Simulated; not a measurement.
## Geometry relaxation of Si (part 1 of 2)

- system: Si (P1, 12 atoms in the cell)
- method: DFT r2SCAN, scalar-relativistic, plane waves, PAW, no spin polarisation

The structure derives from a Materials Project entry. It belongs to a series of runs on one base structure; here: cell sheared at random, sigma 0.03, atoms nudged by 0.01 A; relaxed back.

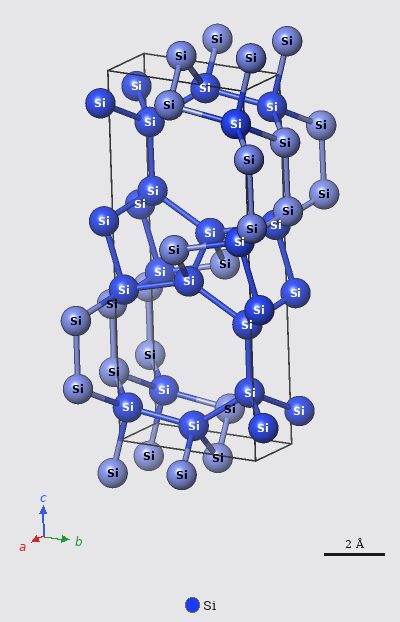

Fig. 1: The starting structure (ball-and-stick view of the reduced cell, seen slightly off an axis; neighbours outside the cell are drawn fainter). An atom can appear more than once, as a periodic image.

## Key numbers

| quantity | value |
| --- | --- |
| outcome | converged |
| space group (tolerance 0.01 Å) | P1 (1) → P-1 (2) |
| electrons treated | 48 |
| free energy | −7667.0328 eV |
| Fermi energy | 5.787 eV |
| gap on the k-point mesh | 0.52 eV |
| pressure | −0.17 GPa |
| final volume | 259.65 Å³ |
| largest force (length of the vector) at the end | 0.004 eV/Å |
| final cell | a = 5.652 Å, b = 5.755 Å, c = 12.814 Å, α = 86.40°, β = 89.80°, γ = 141.22° |
| hardware | 2 threads of Intel Xeon (Sapphire Rapids), 32 GiB of memory available, shared host |
| wall time | 3.6 min (CPU time 7.2 min) |
| peak memory | 1.8 GiB |

## Remarks

The program warns: the SCF threshold is looser than advised for the printed stress.

## The input
```yaml
crystal:
  lattice:
    - [1.8169948038, -5.3520849735, 0.0121152039]
    - [1.9663626977, 5.4054762455, 0.1800933902]
    - [0.6364927892, 0.1988321386, 12.7968026965]
  atoms:
    - { symbol: Si, position: [0.7547786055, 0.2390512795, 0.9446012407] }
    - { symbol: Si, position: [0.2438210718, 0.7578002123, 0.0538178061] }
    - { symbol: Si, position: [0.7590355104, 0.2419248759, 0.5544679391] }
    - { symbol: Si, position: [0.239781021, 0.7551918571, 0.4453863612] }
    - { symbol: Si, position: [0.4230679347, 0.5665610223, 0.1570622157] }
    - { symbol: Si, position: [0.5724545368, 0.4284386331, 0.8428591688] }
    - { symbol: Si, position: [0.4312485523, 0.5767274112, 0.3436119684] }
    - { symbol: Si, position: [0.5738445402, 0.4300072461, 0.6587917] }
    - { symbol: Si, position: [0.9720771123, 0.0298623326, 0.9091326863] }
    - { symbol: Si, position: [0.0315297466, 0.97513487, 0.0904525469] }
    - { symbol: Si, position: [0.9704198702, 0.0284506986, 0.5902822126] }
    - { symbol: Si, position: [0.0279414982, 0.9708495614, 0.4095341542] }
basis:
  ecutwfc: 500
kpoints:
  mp_grid: { grid: [8, 8, 2] }
hamiltonian:
  xc: r2scan
scf:
  occupations: { method: gaussian, width: 0.05 }
output:
  forces: true
  stress: true
  eigenvalues: true
  write_density: true
  write_potential: true
  elf: true
  volumetric_format: npy
relax:
  adjacent_minimum: "off"
  f_tol: 0.01
  max_steps: 80
```

Run as:
```bash
dft run input.yaml --threads 2 --pin off --max-ram 5120MiB --backend cpu --events-out ev --progress --plain --runs-dir out
```

## The program's output
```
Warning: output.stress: scf.convergence.dr2_threshold = 1e-7 eV (the SCF's general default) is looser than the 1.2e-9 eV advised for a printed stress (1e-10 eV for each atom of the cell: 12). What an SCF threshold leaves in a stress goes as its square root, and in the free energy as the threshold itself, and one threshold admits the most on a small cell: of the crystals measured, under no hybrid functional and no lock of the moments, on runs that ended without the residual-converged pass, on stresses that held no estimate of that error, the worst erred by over 100 MPa in a component at 1e-7 eV an atom and by under 5 at 1e-10. Every solve of this run answers to scf.convergence.dr2_threshold, and the tensor of one is reported: a single SCF on the reported geometry and on this run's grids (its basis.xc_grid and basis.ecutrho_ratio typed), with scf.convergence.dr2_threshold at 1.2e-9 eV or tighter, prints it and tightens no other solve. Else set scf.convergence.dr2_threshold to 1.2e-9 eV or tighter. The threshold is an SCF's pass mark: one that does not reach it within its budget of iterations ends unconverged, or closes short of it on a stop that the run arms, and scf.convergence.dr2_threshold's page says what that costs each kind of run
Engine: dft, x86_64-unknown-linux-gnu
Pseudopotentials: kind: paw
Pseudopotential: Si, paw, valence charge 4, recommended cutoff 500 eV (meta_gga), Si.paw
Functional definition: r2SCAN
  parameter k0 = 0.174
  parameter k1 = 0.065
  parameter a1 = 4.9479
  exchange = r2scan_x(k0 = k0, k1 = k1, a1 = a1)
  correlation = r2scan_c
Crystal: 12 atoms, lattice volume = 259.646 Å³
Basis set: ecut = 500 eV, 6589 PW (Γ), exchange–correlation on 180×180×384 points (64 copies of the dense FFT grid, shifted against one another)
Bands: 36, of which v1, the nominal top of the filled ones, is band 24 counted from 1 (23 counted from 0)
Symmetry: 1 space group operations
Space group: P1 (ITA 1), of the structure as read, at distance tolerance 6.4e-5 Å
k-points: 68 of 128 (time reversal used)
Non-local potential: Si, projectors of the file, l = 0: 2, l = 1: 2, l = 2: 2
PAW form: soft (Blöchl's): semilocal exchange-correlation on the pseudo side does not see the compensation charge
PAW frozen core: Si, regenerated for the run's functional (the file was generated under x = pbe(κ = 0.804, μ = 0.2195149727645171), c = pbe(β = 0.06672455060314922))
PAW one-centre angular grid: Si, 302 points (default); XC on 160 Gauss nodes
Initial density: superposition of atomic densities (neutral atoms: chi_scale 0, normalization atom), corrected by the library's trained network
Initial wavefunctions: pseudopotential atomic-orbital guess
Functional: x = r2scan, c = r2scan; τ floored in thin density (d = 2e-4 eV/Å³)
SCF iter   1: F=—  HF=-7666.605881 eV  |F-HF|=—  |Δ(HF+E_count)|=         —  Δρ=4.19e-3  dr2=3.56e-2  dr2_τ=7.61e-2  ethr=1.77e-3  ⟨swp⟩=8.1  Hψ=14351  notcnv=0  defer=27
preconditioner: auto → Resta (q_TF=auto, 2.059 Å⁻¹)  ε∞=4.8  [insulator: Δε(μ)=0.612 eV  Ē_g=8.228 eV  σ=0.050 eV  W_gap=1.00  n_scr=38 (ndim 8)  ℏωp=16.0 eV  f_vac=0.021  D(μ)=0.00/eV (n_scr^D=0)  ε∞_Penn≈4.8]
SCF iter   2: F=—  HF=-7666.719094 eV  |F-HF|=—  |Δ(HF+E_count)|=   1.13e-1  Δρ=2.78e-3  dr2=1.51e-2  dr2_τ=6.23e-5  ethr=7.42e-5  ⟨swp⟩=2.0  Hψ=5050  notcnv=0  defer=390
SCF iter   3: F=—  HF=-7666.718971 eV  |F-HF|=—  |Δ(HF+E_count)|=   1.24e-4  Δρ=3.65e-4  dr2=2.94e-4  dr2_τ=1.14e-5  ethr=3.14e-5  ⟨swp⟩=2.0  Hψ=3689  notcnv=0  defer=390
SCF iter   4: F=—  HF=-7666.719205 eV  |F-HF|=—  |Δ(HF+E_count)|=   2.34e-4  Δρ=9.03e-5  dr2=2.75e-5  dr2_τ=1.62e-7  ethr=6.13e-7  ⟨swp⟩=2.8  Hψ=4101  notcnv=0  defer=390
SCF iter   5: F=—  HF=-7666.719231 eV  |F-HF|=—  |Δ(HF+E_count)|=   2.63e-5  Δρ=2.25e-5  dr2=3.06e-6  dr2_τ=1.78e-8  ethr=5.72e-8  ⟨swp⟩=2.2  Hψ=3464  notcnv=0  defer=390
SCF iter   6: F=-7666.719233 eV  HF=-7666.719234 eV  |F-HF|=6.61e-7  |Δ(HF+E_count)|=   2.52e-6  Δρ=7.16e-6  dr2=1.04e-6  dr2_τ=2.90e-9  ethr=5.21e-9  ⟨swp⟩=17.3  Hψ=21752  notcnv=0
SCF 1 converged in 6 iterations: F = -7666.719233 eV  dr2 = 1.04e-6
  greatest PAW one-centre occupation: 0.650 electrons in one spin orbital (limit 2), on the Si atom at site 0 (counted from 0), in its partial waves of l = 0
relax step   1: F+E_penalty+E_count = -7666.71923290 eV  Δ(F+E_penalty+E_count) = +0.000e0 eV  max|allowed force component| = 1.535e0 eV/Å  Δτ_max = 0.0000 Å  (6 SCF iters, dr2 threshold 2.50e-6 eV, accepted)
Initial density: handed on by an earlier stage of this run
Initial wavefunctions: those handed on with the density
iter 1 solved again at ethr=1.11e-4 eV; its pass at ethr=3.10e-3 eV (dr2=5.35e-2 eV) is discarded
SCF iter   1: F=—  HF=-7666.982259 eV  |F-HF|=—  |Δ(HF+E_count)|=         —  Δρ=4.92e-3  dr2=5.35e-2  dr2_τ=4.39e-3  ethr=1.11e-4  ⟨swp⟩=1.9  Hψ=9976  notcnv=0  defer=386
preconditioner: auto → Resta (q_TF=auto, 2.059 Å⁻¹)  ε∞=4.8  [insulator: Δε(μ)=0.564 eV  Ē_g=8.209 eV  σ=0.050 eV  W_gap=1.00  n_scr=38 (ndim 8)  ℏωp=16.0 eV  f_vac=0.024  D(μ)=0.00/eV (n_scr^D=0)  ε∞_Penn≈4.8]
SCF iter   2: F=—  HF=-7667.002831 eV  |F-HF|=—  |Δ(HF+E_count)|=   2.06e-2  Δρ=2.87e-3  dr2=1.59e-2  dr2_τ=3.83e-5  ethr=1.11e-4  ⟨swp⟩=3.0  Hψ=4093  notcnv=0  defer=386
SCF iter   3: F=—  HF=-7667.004084 eV  |F-HF|=—  |Δ(HF+E_count)|=   1.25e-3  Δρ=2.97e-4  dr2=6.00e-4  dr2_τ=3.73e-6  ethr=3.30e-5  ⟨swp⟩=2.7  Hψ=3789  notcnv=0  defer=386
SCF iter   4: F=—  HF=-7667.004116 eV  |F-HF|=—  |Δ(HF+E_count)|=   3.24e-5  Δρ=1.05e-4  dr2=7.33e-5  dr2_τ=3.50e-7  ethr=2.08e-7  ⟨swp⟩=18.4  Hψ=25443  notcnv=0
SCF iter   5: F=-7667.004123 eV  HF=-7667.004122 eV  |F-HF|=1.19e-6  |Δ(HF+E_count)|=   6.02e-6  Δρ=3.29e-5  dr2=3.13e-6  dr2_τ=2.07e-8  ethr=1.53e-7  ⟨swp⟩=13.9  Hψ=23125  notcnv=0
SCF 2 converged in 5 iterations: F = -7667.004123 eV  dr2 = 3.13e-6
  Residual-converged pass: ⟨swp⟩=1.0  Hψ=2723  notcnv=0  max |occ|·‖R‖ = 7.1e-9 eV (tolerance 1.0e-8 eV)  dr2=3.13e-6  dr2_τ=2.07e-8  dr2_onsite=1.34e-8  max |Δocc| = 1.2e-28
  greatest PAW one-centre occupation: 0.648 electrons in one spin orbital (limit 2), on the Si atom at site 10 (counted from 0), in its partial waves of l = 0
relax step   2: F+E_penalty+E_count = -7667.00412318 eV  Δ(F+E_penalty+E_count) = -2.849e-1 eV  max|allowed force component| = 4.431e-1 eV/Å  Δτ_max = 0.0798 Å  (5 SCF iters, dr2 threshold 1.00e-4 eV, accepted)
SCF iter   1: F=—  HF=-7667.028158 eV  |F-HF|=—  |Δ(HF+E_count)|=         —  Δρ=2.15e-3  dr2=9.75e-3  dr2_τ=8.17e-4  ethr=2.13e-4  ⟨swp⟩=3.4  Hψ=6123  notcnv=0  defer=396
preconditioner: auto → Resta (q_TF=auto, 2.059 Å⁻¹)  ε∞=4.8  [insulator: Δε(μ)=0.512 eV  Ē_g=8.203 eV  σ=0.050 eV  W_gap=1.00  n_scr=38 (ndim 8)  ℏωp=16.0 eV  f_vac=0.024  D(μ)=0.00/eV (n_scr^D=0)  ε∞_Penn≈4.8]
SCF iter   2: F=—  HF=-7667.032392 eV  |F-HF|=—  |Δ(HF+E_count)|=   4.23e-3  Δρ=1.26e-3  dr2=2.98e-3  dr2_τ=6.95e-6  ethr=2.03e-5  ⟨swp⟩=2.1  Hψ=4533  notcnv=0  defer=396
SCF iter   3: F=—  HF=-7667.032701 eV  |F-HF|=—  |Δ(HF+E_count)|=   3.09e-4  Δρ=1.21e-4  dr2=7.18e-5  dr2_τ=5.87e-7  ethr=6.21e-6  ⟨swp⟩=2.7  Hψ=3772  notcnv=0  defer=396
SCF iter   4: F=-7667.032706 eV  HF=-7667.032712 eV  |F-HF|=5.99e-6  |Δ(HF+E_count)|=   1.15e-5  Δρ=4.14e-5  dr2=1.18e-5  dr2_τ=4.74e-8  ethr=2.56e-8  ⟨swp⟩=19.6  Hψ=26453  notcnv=0
SCF 3 converged in 4 iterations: F = -7667.032706 eV  dr2 = 1.18e-5
relax step   3: F+E_penalty+E_count = -7667.03270627 eV  Δ(F+E_penalty+E_count) = -2.858e-2 eV  max|allowed force component| = 2.280e-2 eV/Å  Δτ_max = 0.0377 Å  (4 SCF iters, dr2 threshold 1.23e-5 eV, accepted)
SCF iter   1: F=—  HF=-7667.032769 eV  |F-HF|=—  |Δ(HF+E_count)|=         —  Δρ=1.64e-4  dr2=7.50e-5  dr2_τ=2.97e-6  ethr=1.06e-6  ⟨swp⟩=2.0  Hψ=5490  notcnv=0  defer=273
preconditioner: auto → Resta (q_TF=auto, 2.059 Å⁻¹)  ε∞=4.8  [insulator: Δε(μ)=0.522 eV  Ē_g=8.201 eV  σ=0.050 eV  W_gap=1.00  n_scr=38 (ndim 8)  ℏωp=16.0 eV  f_vac=0.024  D(μ)=0.00/eV (n_scr^D=0)  ε∞_Penn≈4.8]
SCF iter   2: F=—  HF=-7667.032837 eV  |F-HF|=—  |Δ(HF+E_count)|=   6.83e-5  Δρ=9.53e-5  dr2=1.63e-5  dr2_τ=5.28e-8  ethr=1.56e-7  ⟨swp⟩=1.0  Hψ=2992  notcnv=0  defer=271
SCF iter   3: F=—  HF=-7667.032841 eV  |F-HF|=—  |Δ(HF+E_count)|=   3.42e-6  Δρ=3.09e-5  dr2=3.75e-6  dr2_τ=1.40e-8  ethr=3.40e-8  ⟨swp⟩=2.5  Hψ=2980  notcnv=0  defer=271
SCF iter   4: F=-7667.032841 eV  HF=-7667.032841 eV  |F-HF|=1.54e-8  |Δ(HF+E_count)|=   3.34e-7  Δρ=3.00e-6  dr2=2.68e-8  dr2_τ=3.84e-10  ethr=2.08e-10  ⟨swp⟩=13.1  Hψ=19384  notcnv=0
SCF 4 converged in 4 iterations: F = -7667.032841 eV  dr2 = 2.68e-8
relax step   4: F+E_penalty+E_count = -7667.03284093 eV  Δ(F+E_penalty+E_count) = -1.347e-4 eV  max|allowed force component| = 3.974e-3 eV/Å  Δτ_max = 0.0029 Å  (4 SCF iters, accepted)
iter 1 solved again at ethr=5.59e-11 eV; its pass at ethr=3.10e-3 eV (dr2=2.68e-8 eV) is discarded
SCF iter   1: F=—  HF=-7667.032841 eV  |F-HF|=—  |Δ(HF+E_count)|=         —  Δρ=3.00e-6  dr2=2.68e-8  dr2_τ=3.84e-10  ethr=5.59e-11  ⟨swp⟩=1.0  Hψ=7616  notcnv=0
SCF iter   2: F=-7667.032841 eV  HF=-7667.032841 eV  |F-HF|=7.62e-9  |Δ(HF+E_count)|=   1.35e-8  Δρ=1.87e-6  dr2=9.52e-9  dr2_τ=4.72e-11  ethr=5.59e-11  ⟨swp⟩=8.1  Hψ=12942  notcnv=0
SCF 5 converged in 2 iterations: F = -7667.032841 eV  dr2 = 9.52e-9
```

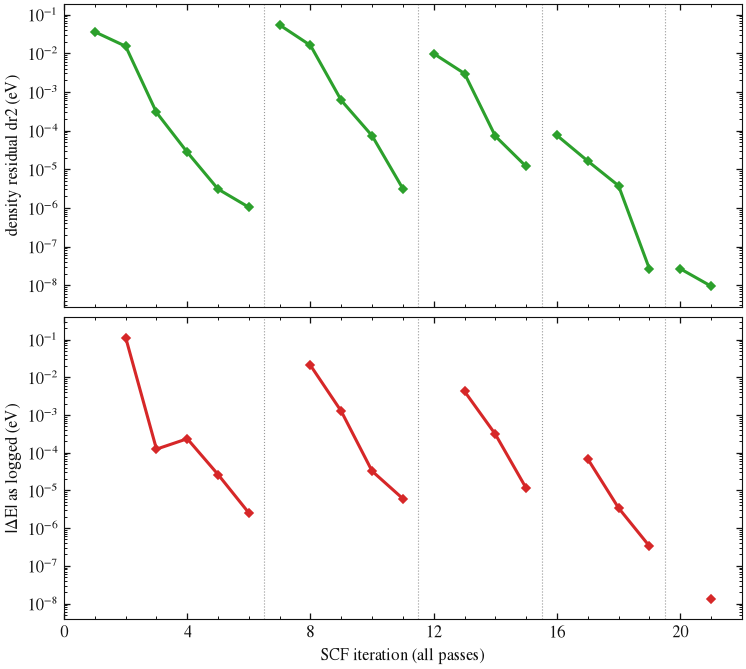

Fig. 2: Convergence of the self-consistent field: density residual dr2 and size of the energy change against the SCF iteration. Dotted lines part the SCF passes that the log prints in full.

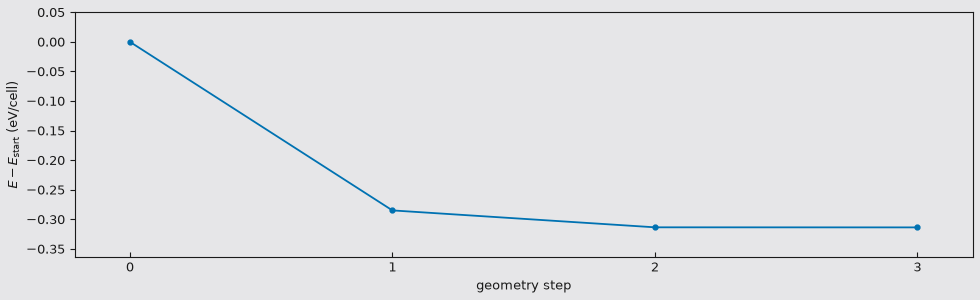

Fig. 3: Progress of the relaxation, step by step (the first geometry is step 0 here and step 1 in the log).

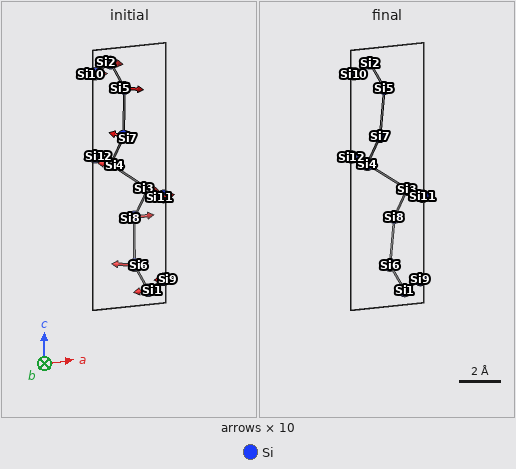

Fig. 4: Before (left) and after (right) the relaxation, at one scale (ball-and-stick view of the reduced cell, along the b axis). The red arrows give the displacements, magnified 10 times. The energy falls by 0.314 eV per cell of the calculation in 3 geometry steps. Largest force component: 1.5 eV/Å at the start, 0.004 eV/Å at the end. The largest move is that of Si6, 0.12 Å. The cell doesn't change. Among the contacts that change: Si3–Si4 2.237 → 2.358 Å, Si1–Si2 2.233 → 2.353 Å, Si6–Si9 2.258 → 2.318 Å, Si3–Si8 2.448 → 2.401 Å. Among the angles that change: Si8–Si6–Si9 115.9° → 121.8°, Si6–Si8–Si11 106.8° → 101.3°, Si7–Si5–Si10 117.2° → 121.9°. The space group (tolerance 0.01 Å) goes from P1 (No. 1) to P-1 (No. 2). (Atoms are counted from 1 in the order of the input.)
